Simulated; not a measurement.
# BN: infrared lines

BN (space group Fmm2, No. 42), a = 2.490 Å, b = 6.495 Å and c = 4.306 Å. Zone-centre modes computed with LDA by linear response (a plane-wave cutoff of 1143 eV and 10 × 10 × 10 k-points). Each line is drawn with a width of 8 cm⁻¹, chosen for the plot; the lines are those of transverse modes, and the longitudinal ones of polar modes lie higher.

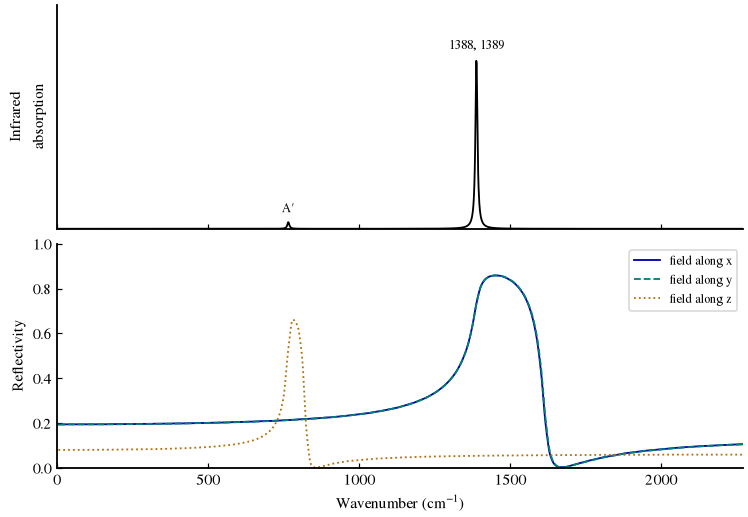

The primitive cell has two atoms, so there are 3 optical modes at the zone centre; they fall on three frequencies. The strongest infrared line is the one at 1388.9 cm⁻¹. With the field along x more than 80 % of the light is reflected from about 1400 to 1530 cm⁻¹: the reststrahlen band. The reflectivity treats each mode as an oscillator whose damping is assumed to be 2 % of its frequency.

| frequency (cm⁻¹) | modes | infrared (strongest = 100) |
| --- | --- | --- |
| 766.1 | 1 | 7.7 |
| 1388.3 | 1 | 100 |
| 1388.9 | 1 | 100 |

BN normally takes another structure (P6₃/mmc).

The run (DFPT phonons, LDA, BN, 2 atoms, k-mesh 10×10×10, cutoff 1142.9 eV) took 49 s on 4 threads of Arm Neoverse V2, shared host.
